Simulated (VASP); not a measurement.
# The band structure of InSe

InSe in the trigonal space group R3m; a = 4.000 Å and c = 24.950 Å. The bands below were computed with LDA in VASP (4 × 4 × 4 k-points). Zero is the top of the valence band.

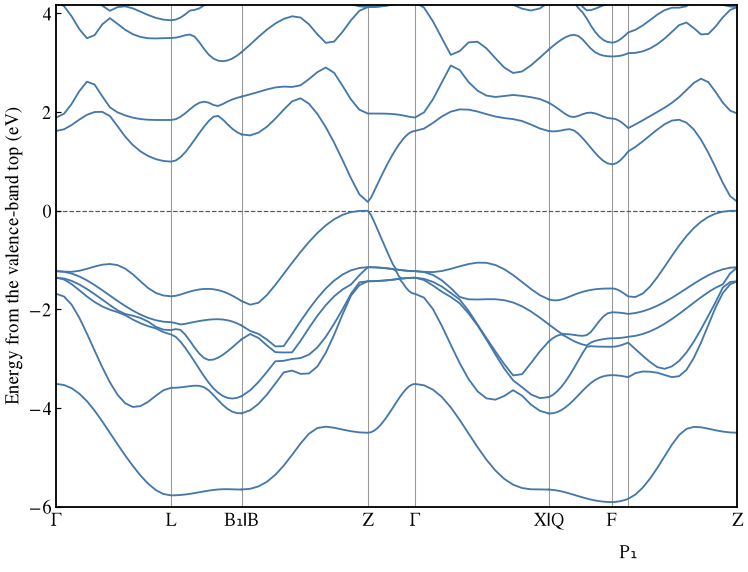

Both band edges lie at Z on this path. The gap is 0.18 eV and direct on this path, to within 0.01 eV. The run leaves out spin–orbit coupling, which for In splits and shifts bands noticeably.

| point | highest filled (eV) | lowest empty (eV) | difference (eV) |
| --- | --- | --- | --- |
| Γ | −1.22 | 1.62 | 2.84 |
| L | −1.73 | 1.00 | 2.73 |
| B₁ | −1.83 | 1.55 | 3.38 |
| B | −1.83 | 1.55 | 3.38 |
| Z | 0.00 | 0.18 | 0.18 |
| X | −1.80 | 1.62 | 3.41 |
| Q | −1.80 | 1.62 | 3.41 |
| F | −1.58 | 0.94 | 2.52 |
| P₁ | −1.74 | 1.20 | 2.94 |

Measured cost: 3 min on 8 MPI ranks of AMD EPYC 7R43 (Zen 3), shared host (VASP, SCF and bands, LDA, InSe, 4 atoms, k-mesh 4×4×4, cutoff 400 eV).
